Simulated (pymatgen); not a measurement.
# X-ray and neutron powder patterns of Fe₃Ge

Fe₃Ge, cubic, space group Pm3̄m (No. 221), a = 3.660 Å (computed by DFT). Both patterns were computed from this one structure by kinematic theory, for X-rays of 0.2066 Å and neutrons of 1.1545 Å (nuclear scattering alone). The axis d doesn’t depend on the wavelength, so lines of the same planes stand at the same place.

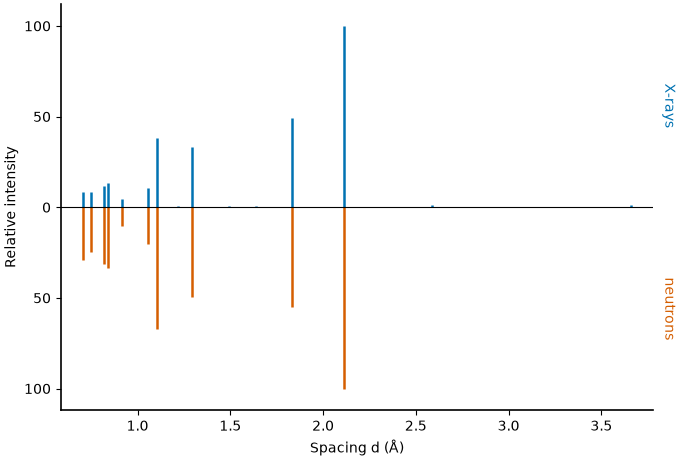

(111), at d = 2.113 Å, is the strongest line with both in the range shown. (311) goes from 38 % with X-rays to 67 % with neutrons. X-rays scatter from electrons, so Ge with 32 of them outweighs Fe with 26, and the atoms' scattering falls off towards small d. Neutrons scatter from nuclei, without such a fall-off, and with scattering lengths that have nothing to do with the number of electrons: 8.2 fm for Ge and 9.4 fm for Fe. The X-ray pattern was computed with the atoms at rest, the neutron pattern with B factors of 0.9 to 1.1 Å². Both patterns are scaled to their strongest line in the range shown; lines under about 0.5 % are missing. The run says nothing on whether this crystal structure is the stable one.

What the underlying runs cost (pymatgen, Fe3Ge), all on 1 thread of AMD EPYC 9R45 (Zen 5), shared host:

| run | wall time |
| --- | --- |
| X-ray powder pattern | 1.1 s |
| neutron powder pattern | 1.1 s |
